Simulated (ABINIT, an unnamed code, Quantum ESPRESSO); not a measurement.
# Ba: phonons from ABINIT, the unnamed code and Quantum ESPRESSO

Barium (Ba) in the cubic space group Im3̄m. All runs use PBE. The cells differ a little: a = 5.028 Å (ABINIT), a = 5.023 Å (unnamed code) and a = 5.029 Å (Quantum ESPRESSO).

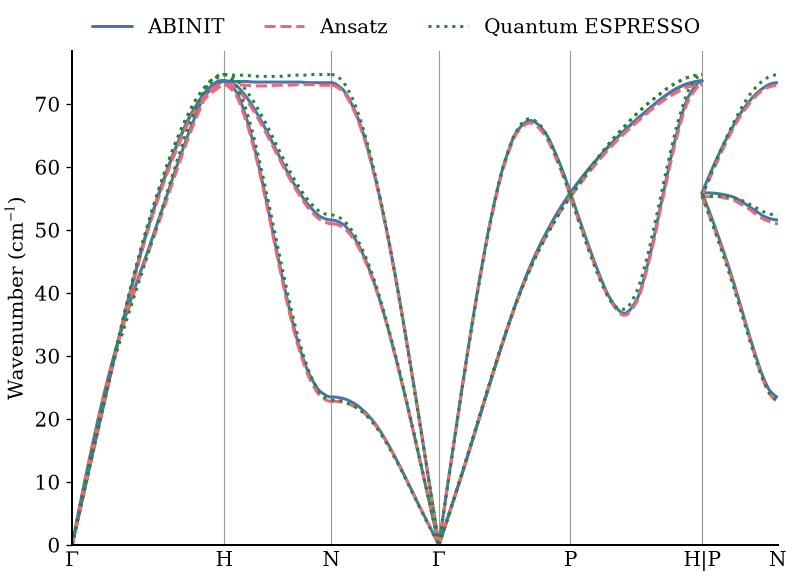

| branch at N | ABINIT (cm⁻¹) | unnamed code (cm⁻¹) | Quantum ESPRESSO (cm⁻¹) |
| --- | --- | --- | --- |
| 1 | 23.5 | 22.8 | 23.0 |
| 2 | 51.6 | 51.0 | 52.4 |
| 3 | 73.4 | 73.0 | 74.7 |

At the labelled points that lie on all the meshes, no frequency differs by more than 1.7 cm⁻¹, or 2.3 % of the highest one. Besides the program, at least the smearing, the cutoffs and the k-point meshes differ between the runs.

Values given without a source come from calculations.

Wall times in the study that this comes from, which may hold more runs than are used here (PBE, Ba, 1 atom), on shared hosts:

| program | run | k-mesh | cutoff | q-mesh | hardware | wall time |
| --- | --- | --- | --- | --- | --- | --- |
| unnamed code | DFPT phonons | 12×12×12 | 585 eV | 4×4×4 | 4 threads of Intel Xeon at 2.70GHz | 1.9 min |

Each time is that of one step. Some steps read the files of earlier runs, which need not all be listed here.

[This study's Quantum ESPRESSO runs used version 7.5.]
